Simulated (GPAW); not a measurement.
# LiCl: which peaks come from the k-mesh?

LiCl, cubic, space group Fm3̄m (No. 225); a = 5.130 Å. Two runs with PBE in GPAW differ in the mesh of k-points. The plot shows ε₂, with Lorentzian lines of 0.30 eV full width. The finer run also keeps more bands (33 against 23), which lie too high to show in the plot.

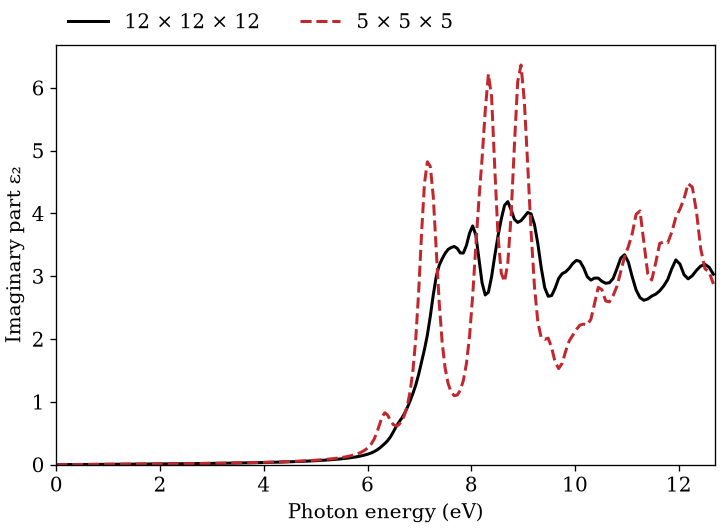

The two curves differ by up to 55 % of the tallest peak. The coarse mesh has peaks at 7.2, 8.3 and 8.9 eV where the fine one gives less than two thirds of the height. With few points each transition shows as a line of its own, so such peaks belong largely to the sampling, not to the crystal. The finer curve still shows ripples too, so it isn't settled either.

Values given without a source come from calculations.

Measured cost of this study's runs, whether or not they are used above (GPAW, PBE, LiCl, 2 atoms, cutoff 500 eV), all on 1 thread of Arm Neoverse V2, shared host:

| run | k-mesh | local-field cutoff | wall time |
| --- | --- | --- | --- |
| SCF | 8×8×8 | – | 4.1 s |
| states at fixed density | 12×12×12 | – | 40 s |
| dielectric function | 12×12×12 | 60 eV | 4.1 s |
| states at fixed density | 5×5×5 | – | 3.5 s |
| dielectric function | 5×5×5 | 60 eV | 1.5 s |

Each time is that of one step. Some steps read the files of earlier runs, which need not all be listed here.
